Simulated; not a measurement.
The site moment computed for MnCu2SnSe4, space group I-42m.

Level of theory: LDA with U = 4 eV on Mn d and U = 6 eV on Cu d; plane-wave spin-polarised DFT, collinear, default PAW files, self-consistent single point. Run with cutoff 420 eV, 6×3×6 k-mesh, Fermi-Dirac occupations, smearing width 0.1 eV, search for lower states off, initial order antiferro q=(0,1/2,0) +-+-+-, supercell matrix ([1, 0, 0], [0, 2, 0], [0, 0, 1]), start orbitals matrices of the lowest run so far, PAW set soft 2, starting moments on Cu and Mn, summing to 0 μB. The program's warnings: filled band counts differ across k points. Functional: LDA with U = 4 eV on Mn d and U = 6 eV on Cu d. The state is antiferromagnetic and need not be the lowest. The cell is a computed entry of a database, at its computed volume; whether it is the phase that this substance takes at low temperature was not checked, so the results belong to this structure alone. The program's own search for lower states was off in the run that this rests on.

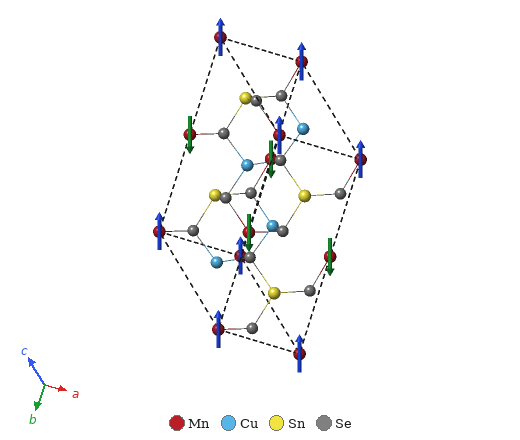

Site moment as arrows, the longest 4.31 μB. Up and down stand for the sign. Arrows give size and sign along the axis of quantisation, drawn up and down the page. The two directions have two colours. Bonds to atoms that aren't drawn are left out. Some periodic images of atoms are drawn too.

Describe the result.

Opposed moments of equal size cancel, so the cell has no net moment. Symmetry leaves 5 kinds of site among the 16 atoms, and equivalent atoms carry values of equal size. Of the site moment by atom, the largest in size is 4.31 μB, on Mn1.

Site moment by atom:

```tsv
atom	site moment (μB)
Mn1	4.31
Mn2	-4.31
Cu3	-0.01
Cu4	0.01
Cu5	0.01
Cu6	-0.01
Sn7	0.00
Sn8	0.00
Se9	0.01
Se10	-0.01
Se11	0.00
Se12	0.00
Se13	-0.01
Se14	0.01
Se15	0.00
Se16	0.00
```

Cost of the run (SCF, LDA+U, spin-polarised, MnCu2SnSe4, 16 atoms, k-mesh 6×3×6, cutoff 420 eV): 3.8 min of wall time on 4 threads of Arm Neoverse V2, shared host.

[Logs and program files are shortened in this print: banners, set-up blocks, solver, clock and traceback lines can be left out without a mark of their own.]

[Logs are printed without paths, hosts, clocks, repeated set-up lines and the standing remarks that a program may print on its own settings, such as how far it seeks lower states.]

[Hosts, paths, dates, database ids (printed as entryN), source tags and the programs' standing remarks are cut or masked in the printed files.]

[Where a cell is said to come from a database of computed structures, the database is the Materials Project.]
